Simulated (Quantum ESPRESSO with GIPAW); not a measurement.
# MgF₂: which site gives which ¹⁹F line

MgF₂, monoclinic, space group C2/m (No. 12). The magnetic shielding tensors come from a GIPAW calculation (PBEsol, Quantum ESPRESSO), after the atoms had been relaxed in the given cell. Shifts (zero: CFCl₃) follow from the shieldings by a line fitted to 13 measured values of other solids, which scatter about it by 7.0 ppm. The spectrum is drawn from the tensors for spinning at 40 kHz in 14.1 T, with lines 2.0 ppm wide; couplings between nuclei are left out.

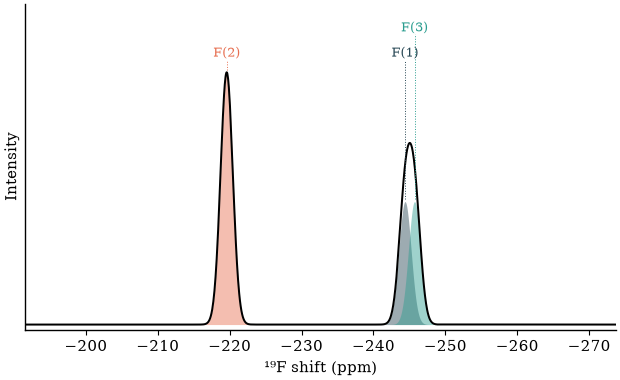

| site | neighbours | atoms in the computed cell | shift (ppm) |
| --- | --- | --- | --- |
| F(2) | three Mg at 2.00 to 2.01 Å | 2 | −219.6 |
| F(1) | two Mg at 1.88 Å | 1 | −244.4 |
| F(3) | two Mg at 1.89 Å | 1 | −245.7 |

Each line's area counts the atoms of its site, here 2 : 1 : 1 from left to right. The scale runs to the left, so the line farthest to the right belongs to the most shielded site, F(3). F(1) and F(3) lie 1.3 ppm apart, less than the width of the lines, and run into one. Spinning sidebands, none over 1 % of the strongest line, lie outside the window. MgF₂ normally takes another structure (P4₂/mnm).

Wall times in the study that this comes from, which may hold more runs than are used here (PBEsol, MgF2, 6 atoms, k-mesh 5×5×3, cutoff 65 Ry), all on 4 MPI ranks of Arm Neoverse V2, shared host:

| program | run | wall time |
| --- | --- | --- |
| Quantum ESPRESSO's pw.x | SCF | 27 s |
| Quantum ESPRESSO's gipaw.x | NMR shieldings | 11 min |

Each time is that of one step. Some steps read the files of earlier runs, which need not all be listed here.

[This study's Quantum ESPRESSO runs used a patched development version (8.0dev).]
